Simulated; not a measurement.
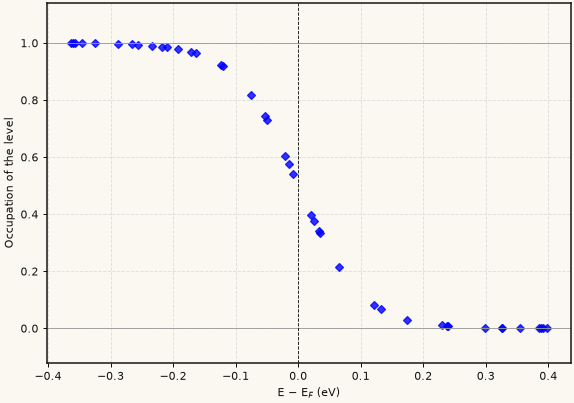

Occupations of the one-electron levels of the k mesh against their energy, from a run on PtPb, space group P6_3/mmc (No. 194), 4 atoms in the cell, with the program.

Question: Name the smearing function and its width.

Answer: Fermi-Dirac smearing with a width of 0.05 eV. The occupations stay between 0 and 1 and have long exponential tails; the slope at the Fermi level is 1/(4 × width).

Timing: the run behind this (4 atoms in its input) took 42 s of wall time on one thread (processor not recorded). The program was a development build.
